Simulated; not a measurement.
# Ti (P6_3/mmc): phonon-mediated transition temperature

What Tc do the phonons of Ti (P6_3/mmc) give, and how does it depend on μ*? The cell shown first is a relaxed one, from steps not shown here.

Method: DFT PBE, scalar-relativistic, plane waves, PseudoDojo norm-conserving pseudopotentials, in the first sound run; inputs show where later runs differ.

## 1. The cell after earlier relaxation steps

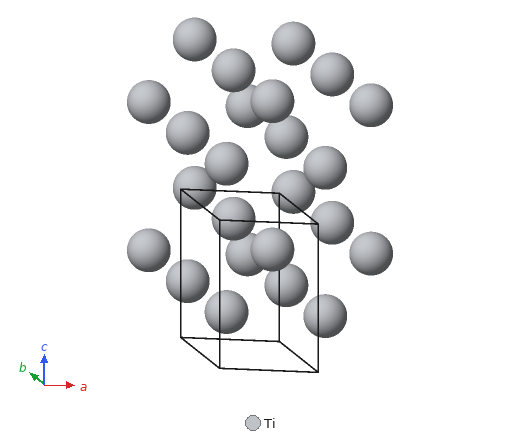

Start, viewed from a free direction; titanium light grey. 2×3×2 cells are drawn.

## 2. Coupling and resistivity: PseudoDojo files

The run that gives the couplings also evaluates McMillan's and Allen and Dynes's formulas and, where asked, the Eliashberg equations, over a range of μ*.

File input.yaml:

```yaml
crystal:
  lattice:
    - [2.938400079, 0.0, 0.0]
    - [-1.4692000395, 2.5447291149, 0.0]
    - [0.0, 0.0, 4.6538809174]
  atoms:
    - { symbol: Ti, position: [0.3333333333, 0.6666666667, 0.25] }
    - { symbol: Ti, position: [0.6666666667, 0.3333333333, 0.75] }
kpoints:
  mp_grid: { grid: [9, 9, 6] }
hamiltonian:
  xc: pbe
  pseudopotentials: { kind: nc, accuracy: standard }
scf:
  occupations: { method: methfessel_paxton, width: 0.2 }
output:
  eigenvalues: true
phonons:
  method: dfpt
  qmesh: [3, 3, 2]
  temperatures: { t_max: 1000, t_step: 50 }
  qpath:
    path:
      - [[0.0, 0.0, 0.0], [0.5, 0.0, 0.0], [0.33333333, 0.33333333, 0.0], [0.0, 0.0, 0.0], [0.0, 0.0, 0.5], [0.5, 0.0, 0.5], [0.33333333, 0.33333333, 0.5], [0.0, 0.0, 0.5]]
      - [[0.5, 0.0, 0.5], [0.5, 0.0, 0.0]]
      - [[0.33333333, 0.33333333, 0.5], [0.33333333, 0.33333333, 0.0]]
    npoints: 10
  electrical_resistivity:
    mesh: [12, 12, 8]
    temperatures: [20.0, 50.0, 80.0, 100.0, 150.0, 200.0, 273.0, 300.0, 400.0, 500.0, 600.0, 800.0]
  superconductivity: { mesh: [12, 12, 8], eliashberg_equations: false }
```

Launch:

```console
> dft run input.yaml --threads 4 --pin off --max-ram 10240MiB --backend cpu --events-out ev --progress --plain --runs-dir out
```

Numbers of over 12 decimals in the logs are rounded to 6 here.

Output:

```text
Engine: dft, aarch64-unknown-linux-gnu
Pseudopotentials: kind: nc
Pseudopotential: Ti, nc, valence charge 12, recommended cutoff 1142.878222 eV (normal), Ti.nc.paw (PseudoDojo's, or run here from an input of PseudoDojo's; its table is named by hamiltonian.pseudopotentials.accuracy)
Functional definition: PBE
  parameter kappa = 0.804
  parameter beta = 0.066725
  exchange = pbe_x(kappa = kappa, mu = beta*pi^2/3)
  correlation = pbe_c(beta = beta)
Crystal: 2 atoms, lattice volume = 34.799 Å³
Basis set: ecut = 1142.878222 eV, 3019 PW (Γ), exchange–correlation on 72×72×108 points (8 copies of the dense FFT grid, shifted against one another)
Bands: 16, of which v1, the nominal top of the filled ones, is band 12 counted from 1 (11 counted from 0)
Symmetry: 24 space group operations
k-points: 48 of 486
Non-local potential: Ti, projectors of the file, l = 0: 2, l = 1: 2, l = 2: 2
Initial density: superposition of atomic densities (chi_scale 0.1, normalization cell)
Initial wavefunctions: pseudopotential atomic-orbital guess
Functional: x = pbe(κ = 0.804, μ = 0.219515), c = pbe(β = 0.066725)
SCF iter   1: F=—  HF=-3230.648873 eV  |F-HF|=—  |Δ(HF+E_count)|=         —  Δρ=5.91e-2  dr2=1.18e0  ethr=3.10e-3  ⟨swp⟩=5.3  Hψ=6647  notcnv=0
automatic band count: the SCF goes on with 20 bands, as 16 were too few: they end inside the smearing window of the response
preconditioner: auto → none  [metal: Δε(μ)=0.077 eV  Ē_g=4.503 eV  σ=0.200 eV  W_gap=0.32  n_scr=8 (ndim 8)  ℏωp=17.8 eV  f_vac=0.000  D(μ)=1.58/eV (n_scr^D=22)  sad-step TF]
SCF iter   2: F=—  HF=-3230.331920 eV  |F-HF|=—  |Δ(HF+E_count)|=   3.17e-1  S|Δr|=    0.00e0  Δρ=2.41e-2  dr2=1.93e-1  ethr=3.10e-3  ⟨swp⟩=2.8  Hψ=1827  notcnv=0  defer=67
SCF iter   3: F=—  HF=-3230.286993 eV  |F-HF|=—  |Δ(HF+E_count)|=   4.49e-2  S|Δr|=    0.00e0  Δρ=4.52e-3  dr2=3.81e-3  ethr=8.02e-4  ⟨swp⟩=2.4  Hψ=1266  notcnv=0  defer=67
SCF iter   4: F=—  HF=-3230.287481 eV  |F-HF|=—  |Δ(HF+E_count)|=   4.88e-4  S|Δr|=    0.00e0  Δρ=7.62e-4  dr2=6.64e-5  ethr=1.59e-5  ⟨swp⟩=2.2  Hψ=1370  notcnv=0  defer=67
SCF iter   5: F=—  HF=-3230.287464 eV  |F-HF|=—  |Δ(HF+E_count)|=   1.69e-5  S|Δr|=    0.00e0  Δρ=1.27e-4  dr2=2.83e-6  ethr=2.77e-7  ⟨swp⟩=2.1  Hψ=1483  notcnv=0  defer=67
SCF iter   6: F=—  HF=-3230.287466 eV  |F-HF|=—  |Δ(HF+E_count)|=   2.47e-6  S|Δr|=    0.00e0  Δρ=2.99e-5  dr2=1.13e-7  ethr=1.18e-8  ⟨swp⟩=2.9  Hψ=1563  notcnv=0  defer=67
SCF iter   7: F=—  HF=-3230.287484 eV  |F-HF|=—  |Δ(HF+E_count)|=   1.74e-5  S|Δr|=    0.00e0  Δρ=4.49e-6  dr2=1.45e-9  ethr=4.73e-10  ⟨swp⟩=2.0  Hψ=1528  notcnv=0  defer=67
SCF iter   8: F=—  HF=-3230.287484 eV  |F-HF|=—  |Δ(HF+E_count)|=  1.77e-10  S|Δr|=    0.00e0  Δρ=2.54e-7  dr2=1.28e-11  ethr=6.06e-12  ⟨swp⟩=2.1  Hψ=1447  notcnv=0  defer=67
SCF iter   9: F=-3230.287484 eV  HF=-3230.287484 eV  |F-HF|=4.55e-13  |Δ(HF+E_count)|=  2.73e-12  S|Δr|=    0.00e0  Δρ=6.59e-8  dr2=6.83e-13  ethr=1.00e-12  ⟨swp⟩=11.2  Hψ=4583  notcnv=0
SCF 1 converged in 9 iterations: F = -3230.287484 eV  dr2 = 6.83e-13
NSCF: frozen V_eff on 48 k-points
NSCF: frozen V_eff on 100 k-points
DFPT response loops at q = (0, 0, 0) (fractional): preconditioner auto → Kerker (q_TF=auto, 2.564 Å⁻¹) (partly filled bands, converged f_vac=0.000); β = 1.00, the filter's whole step (`scf.mixing.beta` (0.50) is not read by the response loops under this deck's `scf.mixing.preconditioner`; to damp them name `kerker` or `kerker_dos`, under which they read `scf.mixing.beta`, and type it under 1.00, their step now; both keys bind the ground state too); Broyden in place of MSR1
NSCF: frozen V_eff on 200 k-points
DFPT response loops at q = (0, 0, -0.5) (fractional): mixed as the last ones told, above
NSCF: frozen V_eff on 360 k-points
DFPT response loops at q = (0, 0.333333, 0) (fractional): mixed as the last ones told, above
NSCF: frozen V_eff on 360 k-points
DFPT response loops at q = (0, 0.333333, -0.5) (fractional): mixed as the last ones told, above
NSCF: frozen V_eff on 360 k-points
DFPT response loops at q = (0.333333, 0.333333, 0) (fractional): mixed as the last ones told, above
NSCF: frozen V_eff on 360 k-points
DFPT response loops at q = (0.333333, 0.333333, -0.5) (fractional): mixed as the last ones told, above
Bands: 20, of which v1, the nominal top of the filled ones, is band 12 counted from 1 (11 counted from 0)
SCF iter   1: F=—  HF=-3230.648873 eV  |F-HF|=—  |Δ(HF+E_count)|=         —  Δρ=5.91e-2  dr2=1.18e0  ethr=3.10e-3  ⟨swp⟩=5.3  Hψ=3801  notcnv=0
SCF iter   2: F=—  HF=-3230.331920 eV  |F-HF|=—  |Δ(HF+E_count)|=   3.17e-1  S|Δr|=    0.00e0  Δρ=2.41e-2  dr2=1.93e-1  ethr=3.10e-3  ⟨swp⟩=2.8  Hψ=1827  notcnv=0  defer=67
SCF iter   3: F=—  HF=-3230.286993 eV  |F-HF|=—  |Δ(HF+E_count)|=   4.49e-2  S|Δr|=    0.00e0  Δρ=4.52e-3  dr2=3.81e-3  ethr=8.02e-4  ⟨swp⟩=2.4  Hψ=1266  notcnv=0  defer=67
SCF iter   4: F=—  HF=-3230.287481 eV  |F-HF|=—  |Δ(HF+E_count)|=   4.88e-4  S|Δr|=    0.00e0  Δρ=7.62e-4  dr2=6.64e-5  ethr=1.59e-5  ⟨swp⟩=2.2  Hψ=1370  notcnv=0  defer=67
SCF iter   5: F=—  HF=-3230.287464 eV  |F-HF|=—  |Δ(HF+E_count)|=   1.69e-5  S|Δr|=    0.00e0  Δρ=1.27e-4  dr2=2.83e-6  ethr=2.77e-7  ⟨swp⟩=2.1  Hψ=1483  notcnv=0  defer=67
SCF iter   6: F=—  HF=-3230.287466 eV  |F-HF|=—  |Δ(HF+E_count)|=   2.47e-6  S|Δr|=    0.00e0  Δρ=2.99e-5  dr2=1.13e-7  ethr=1.18e-8  ⟨swp⟩=2.9  Hψ=1563  notcnv=0  defer=67
SCF iter   7: F=—  HF=-3230.287484 eV  |F-HF|=—  |Δ(HF+E_count)|=   1.74e-5  S|Δr|=    0.00e0  Δρ=4.49e-6  dr2=1.45e-9  ethr=4.73e-10  ⟨swp⟩=2.0  Hψ=1528  notcnv=0  defer=67
SCF iter   8: F=—  HF=-3230.287484 eV  |F-HF|=—  |Δ(HF+E_count)|=  1.77e-10  S|Δr|=    0.00e0  Δρ=2.54e-7  dr2=1.28e-11  ethr=6.06e-12  ⟨swp⟩=2.1  Hψ=1447  notcnv=0  defer=67
SCF iter   9: F=-3230.287484 eV  HF=-3230.287484 eV  |F-HF|=9.09e-13  |Δ(HF+E_count)|=  2.27e-12  S|Δr|=    0.00e0  Δρ=6.49e-8  dr2=6.71e-13  ethr=1.00e-12  ⟨swp⟩=3.0  Hψ=2130  notcnv=0
SCF 2 converged in 9 iterations: F = -3230.287484 eV  dr2 = 6.71e-13
NSCF: frozen V_eff on 48 k-points
NSCF: frozen V_eff on 48 k-points
[...]
SCF converged after 9 iterations
Stability not checked: this state was not tested for a lower state beside it, because cold or Methfessel-Paxton smearing, or corrected tetrahedra, fill the levels in a way that the test cannot read (fill_not_monotonic; see scf.lower_state_search)
Free energy (F): -3230.287484 eV
Harris-Foulkes:  -3230.287484 eV  (|F-HF|=4.55e-13)
Internal energy: -3230.296178 eV  (E = F + TS)
E sigma→0 (E₀):  -3230.289657 eV
Entropy (-TS):   0.008694 eV (4.347 meV/atom)
Fermi energy:    13.375380 eV
[...]
300.00      4.8222e1              no      4.6945e1      4.6945e1      5.0774e1        5.1073e1          4.3858e1
    400.00      6.6211e1              no      6.4611e1      6.4611e1      6.9411e1        7.1306e1          6.0255e1
    500.00      8.4223e1              no      8.2422e1      8.2422e1      8.7827e1        9.2551e1          7.6663e1
    600.00      1.0232e2              no      1.0041e2      1.0041e2      1.0613e2        1.1466e2          9.3140e1
    800.00      1.3869e2              no      1.3679e2      1.3679e2      1.4248e2        1.6061e2          1.2627e2
  mean free path at 20 K (of a tensor a third of its trace): 6445 nm by what each carries, 2565 by the Fermi surface alone
  Hall coefficient in a weak field at 20 K (a third of the trace): 1.101e-9 m³/C (as a tensor it moves by 49.5 % between the two finest meshes); by each state's relaxation time: 8.840e-10 m³/C; by a constant relaxation time: -2.706e-11 m³/C
  mean free path at 50 K (of a tensor a third of its trace): 85.7 nm by what each carries, 56.9 by the Fermi surface alone
  Hall coefficient in a weak field at 50 K (a third of the trace): 2.469e-10 m³/C (as a tensor it moves by 37.7 % between the two finest meshes); by each state's relaxation time: 1.575e-10 m³/C; by a constant relaxation time: -2.653e-11 m³/C
  mean free path at 80 K (of a tensor a third of its trace): 21.1 nm by what each carries, 16.8 by the Fermi surface alone
  Hall coefficient in a weak field at 80 K (a third of the trace): (none: it, or that of a finer mesh, parts from a neighbouring mesh's by over half of the finer one's) (as a tensor it moves by 54.3 % between the two finest meshes); by each state's relaxation time: 5.094e-11 m³/C; by a constant relaxation time: -2.617e-11 m³/C
  mean free path at 100 K (of a tensor a third of its trace): 12.9 nm by what each carries, 10.8 by the Fermi surface alone
  Hall coefficient in a weak field at 100 K (a third of the trace): (none: it, or that of a finer mesh, parts from a neighbouring mesh's by over half of the finer one's) (as a tensor it moves by 51.6 % between the two finest meshes); by each state's relaxation time: 3.001e-11 m³/C; by a constant relaxation time: -2.609e-11 m³/C
  mean free path at 150 K (of a tensor a third of its trace): 6.46 nm by what each carries, 5.67 by the Fermi surface alone
  Hall coefficient in a weak field at 150 K (a third of the trace): 1.928e-11 m³/C (as a tensor it moves by 42.9 % between the two finest meshes); by each state's relaxation time: 1.313e-11 m³/C; by a constant relaxation time: -2.611e-11 m³/C
  mean free path at 200 K (of a tensor a third of its trace): 4.37 nm by what each carries, 3.88 by the Fermi surface alone
  Hall coefficient in a weak field at 200 K (a third of the trace): 1.092e-11 m³/C (as a tensor it moves by 39.8 % between the two finest meshes); by each state's relaxation time: 7.397e-12 m³/C; by a constant relaxation time: -2.627e-11 m³/C
  mean free path at 273 K (of a tensor a third of its trace): 3.02 nm by what each carries, 2.68 by the Fermi surface alone
  Hall coefficient in a weak field at 273 K (a third of the trace): 4.467e-12 m³/C (as a tensor it moves by 38.0 % between the two finest meshes); by each state's relaxation time: 1.901e-12 m³/C; by a constant relaxation time: -2.668e-11 m³/C
  mean free path at 300 K (of a tensor a third of its trace): 2.71 nm by what each carries, 2.41 by the Fermi surface alone
  Hall coefficient in a weak field at 300 K (a third of the trace): 2.468e-12 m³/C (as a tensor it moves by 37.6 % between the two finest meshes); by each state's relaxation time: 5.310e-14 m³/C; by a constant relaxation time: -2.689e-11 m³/C
  mean free path at 400 K (of a tensor a third of its trace): 1.99 nm by what each carries, 1.75 by the Fermi surface alone
  Hall coefficient in a weak field at 400 K (a third of the trace): -4.660e-12 m³/C (as a tensor it moves by 36.2 % between the two finest meshes); by each state's relaxation time: -6.831e-12 m³/C; by a constant relaxation time: -2.796e-11 m³/C
  mean free path at 500 K (of a tensor a third of its trace): 1.57 nm by what each carries, 1.38 by the Fermi surface alone
  Hall coefficient in a weak field at 500 K (a third of the trace): -1.144e-11 m³/C (as a tensor it moves by 34.7 % between the two finest meshes); by each state's relaxation time: -1.351e-11 m³/C; by a constant relaxation time: -2.931e-11 m³/C
  mean free path at 600 K (of a tensor a third of its trace): 1.30 nm by what each carries, 1.13 by the Fermi surface alone
  Hall coefficient in a weak field at 600 K (a third of the trace): -1.773e-11 m³/C (as a tensor it moves by 32.8 % between the two finest meshes); by each state's relaxation time: -1.972e-11 m³/C; by a constant relaxation time: -3.061e-11 m³/C
  mean free path at 800 K (of a tensor a third of its trace): 0.973 nm by what each carries, 0.836 by the Fermi surface alone
  Hall coefficient in a weak field at 800 K (a third of the trace): -2.742e-11 m³/C (as a tensor it moves by 29.4 % between the two finest meshes); by each state's relaxation time: -2.921e-11 m³/C; by a constant relaxation time: -3.169e-11 m³/C
  the resistivity times a path that all electrons share, by the Fermi surface of the deck's mesh alone (a third of the trace): 1.157e-15 Ω·m²
  not converged in the mesh (λ; λ_tr; the resistivity at 20 K by 167.44 %; the resistivity at 50 K by 35.54 %; the resistivity at 80 K by 26.10 %; the resistivity at 100 K by 25.37 %; the resistivity at 150 K by 24.41 %; the resistivity at 200 K by 23.60 %; the resistivity at 273 K by 22.60 %; the resistivity at 300 K by 22.28 %; the resistivity at 400 K by 21.08 %; the resistivity at 500 K by 19.83 %; the resistivit [...]
  vibrations of 18 cells: unjudged by the run; compare a larger repeat
  the changes of the potential over all sites missed a rigid shift's by 0.00 % (the site terms' by 0.00 %)
  at the force constants' own smearing the fine mesh and the k-points of their solves give squared frequencies that differ by 52.7 % of the larger at the most, at (0.3333, 0.3333, -0.5)
--- Superconductivity: potentials and phonons of a 3×3×2 supercell ---
  pairing by harmonic phonons, in the closed forms alone; spin fluctuations are left out, and so is spin–orbit coupling
           mesh         λ    ħω_log (meV)  μ* declared at (meV)
        12×12×8    0.5654          16.079               19.518
          6×6×4    0.6531          13.965               18.489
  λ by the species' shares of the modes' patterns: Ti 0.5654
  transition temperature on the deck's mesh (K), isotropic and anisotropic, restricted to the Fermi surface (FSR) and over the full bandwidth (FBW), and the last with the density of states resolved in a narrower window:
        μ*   McMillan   Allen–Dynes      iso. FSR      iso. FBW    aniso. FSR    aniso. FBW  narrow window
      0.08      4.423         4.557             -             -             -             -              -
      0.10      3.537         3.634             -             -             -             -              -
      0.12      2.746         2.814             -             -             -             -              -
      0.13      2.387         2.445             -             -             -             -              -
      0.14      2.055         2.102             -             -             -             -              -
      0.16      1.471         1.502             -             -             -             -              -
      0.20      0.627         0.638             -             -             -             -              -
  not judged without the Eliashberg equations: between neighbouring meshes, the two finest first, λ moves by 15.52 %
  vibrations of 18 cells: unjudged by the run; compare a larger repeat
  the changes of the potential over all sites missed a rigid shift's by 0.00 % (the site terms' by 0.00 %)
  at the force constants' own smearing the fine mesh and the k-points of their solves give squared frequencies that differ by 52.7 % of the larger at the most, at (0.3333, 0.3333, -0.5)
```

It took 7.2 min on 4 threads of Arm Neoverse V1, shared host; peak memory 2.1 GiB.

In the SCF lines HF is the Harris–Foulkes energy and dr2 the Hartree energy of the density residual, in eV; the loop may stop once dr2 is under the threshold and the program's other checks hold. Hψ counts applications of the Hamiltonian.

This step gave:

* volume per atom: 17.40 Å³
* metallic on mesh: yes
* gap on the k-mesh: 0 eV
* zero point energy: 0.06902 eV/cell
* share of imaginary modes in the plain interpolation between solved wavevectors: 0
* highest frequency, solved or plainly interpolated: 287.1 cm⁻¹
* Debye temperature (second moment): 361 K
* resistivity at 300 K: 48.22 μΩ cm, mean of the axes
* coupling constant λ: 0.5654
* density of states at the Fermi level: 0.9078 states/eV a spin and cell
* log mean phonon energy ħω_log: 16.08 meV
* transport coupling constant λ_tr: 0.6075, 0.6075, 0.6553 (xx, yy, zz)
* Drude plasma energy: 3.892, 3.892, 3.784 eV (xx, yy, zz)
* resistivity times mean free path: 12.15, 12.15, 10.41 × 10⁻¹⁶ Ω m² (xx, yy, zz)
* second-moment phonon energy ħω₂: 19.52 meV
* coupling λ by branch: 0.19, 0.132, 0.0598, 0.0673, 0.057, 0.0589 (branches by rank of frequency)

Transition temperatures:

```tsv
μ*	McMillan Tc (K)	Allen–Dynes Tc (K)
0.08	4.42	4.56
0.1	3.54	3.63
0.12	2.75	2.81
0.13	2.39	2.44
0.14	2.06	2.1
0.16	1.47	1.5
0.2	0.627	0.638
```

[end of part 1 of 2]

[Logs are printed without paths, hosts, clocks, repeated set-up lines and the standing remarks that a program may print on its own settings, such as how far it seeks lower states.]

[Hosts, paths, dates, database ids (printed as entryN), source tags and the programs' standing remarks are cut or masked in the printed files.]
